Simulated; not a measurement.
The coordinates of a crystal:

```xyz
4
Lattice="2.4627 -0.0339 -0.0233 -1.2607 2.2123 -0.0259 -0.0380 -0.0708 4.1177" Properties=species:S:1:pos:R:3 pbc="T T T"
C    -0.0633    1.1997    0.4117
C     1.3971    0.5052    2.2981
C     0.0929    1.1257    1.7003
C     1.1754    0.4824    3.7399
```

### What would you see if this were drawn?

The element is carbon. No symmetry beyond translations is left (P1). It is a distorted form of a primitive hexagonal structure, space group P6_3/mmc (No. 194) within 0.60 Å: hexagonal diamond (lonsdaleite type). The cell holds four atoms.

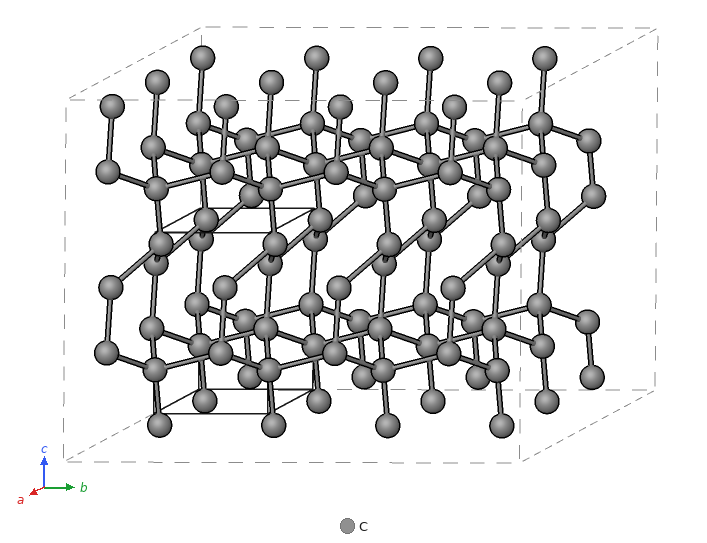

An orthographic ball-and-stick view of the structure, slightly off an axis. One unit cell is drawn solid; the view covers 3×4×2 cells.

Starting structure: an entry, possibly a prediction, of the Crystallography Open Database. The cell was then strained or its atoms displaced on purpose. It went into a calculation with the program.

At this level of theory the cell isn't at rest (compressed, at 35 GPa and forces up to 15.1 eV/Å), so its distances can differ from those at equilibrium, the more so the softer the solid.

The PBE single point behind this (4 atoms in its input) took 22 s (wall time) on one thread of Intel Xeon at 2.5 GHz (Skylake/Cascade Lake), with a peak memory of 0.43 GiB. Command: `dft run input.yaml --threads 1 --pin off --max-ram 2560MiB --backend cpu --events-out ev --progress --plain --runs-dir out`. The host was shared, so the time is rough. The program was a development build.
